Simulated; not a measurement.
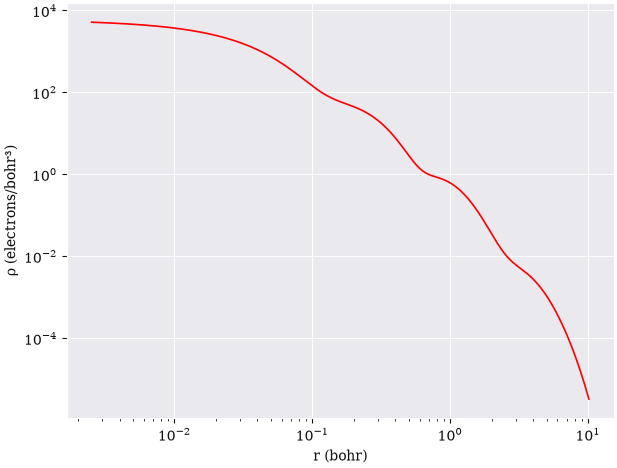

System: atomic calcium (Ca), configuration [Ar] 4s2. The calculation used the in-house radial solver at this level: scalar-relativistic Kohn-Sham, PBE, spin-unpolarised, spherical densities, point nucleus.

The plot shows the electron density ρ(r) on a logarithmic scale.

### Describe it and give its main numbers.

The density falls from 5200 electrons/bohr³ at the inner end (r = 0.0025 bohr) to 0.001 at r = 5.08 bohr, a common measure of the size of an atom or ion. The highest occupied orbital, 4s (⟨r⟩ = 4.02 bohr, −3.77 eV), is also the most diffuse and sets the fall-off far out: over the last part drawn ln ρ falls by 1.2 per bohr, against 2√(−2ε) = 1.1 for the pure exponential. The steps in the slope mark the shells; the radial density has its minima at 0.12 and 0.66 bohr.

Time and hardware: the run behind this needed 0.08 s of wall time on one thread (processor not recorded).
